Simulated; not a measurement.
# ε₂ of PbI₂ by PBE, LDA and PBEsol

PbI₂, trigonal, space group P3̄m1 (No. 164); a = 4.555 Å and c = 6.977 Å. The same cell was run with PBE, LDA and PBEsol on 9 × 9 × 5 k-points with the bands interpolated in between, from independent transitions between the bands. The plot shows ε₂ for a field across the optic axis.

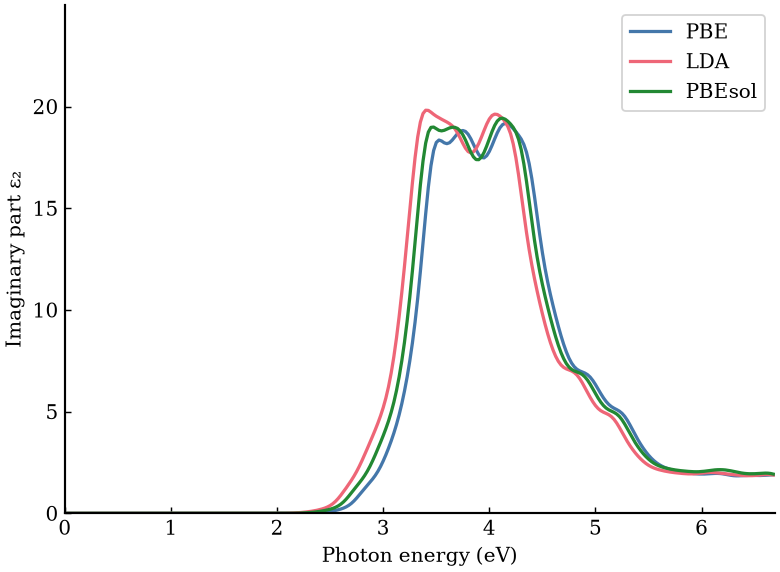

| functional | smallest vertical gap (eV) | ε∞, field across the optic axis |
| --- | --- | --- |
| PBE | 2.22 | 7.33 |
| LDA | 2.04 | 7.77 |
| PBEsol | 2.12 | 7.56 |

PBE opens the widest vertical gap, 2.22 eV, 0.18 eV more than LDA, and has the lowest ε∞. Moved up by 0.15 eV, the curve of LDA stays within 8 % of the tallest peak from that of PBE. Excitons are missing, so measured absorption is stronger near its onset. Local fields are left out. These functionals as a rule give too small a gap, while the missing spin–orbit coupling, sizeable for Pb and I, as a rule widens it.

Unless a measurement is named, the values are calculated.

What the underlying runs cost (SCF, optical response and bands, PbI2, 3 atoms, k-mesh 6×6×4, cutoff 420 eV, dense mesh 9×9×5), all on 4 threads of Arm Neoverse V1, shared host:

| level | wall time |
| --- | --- |
| PBEsol | 61 s |
| LDA | 61 s |
| PBE | 61 s |
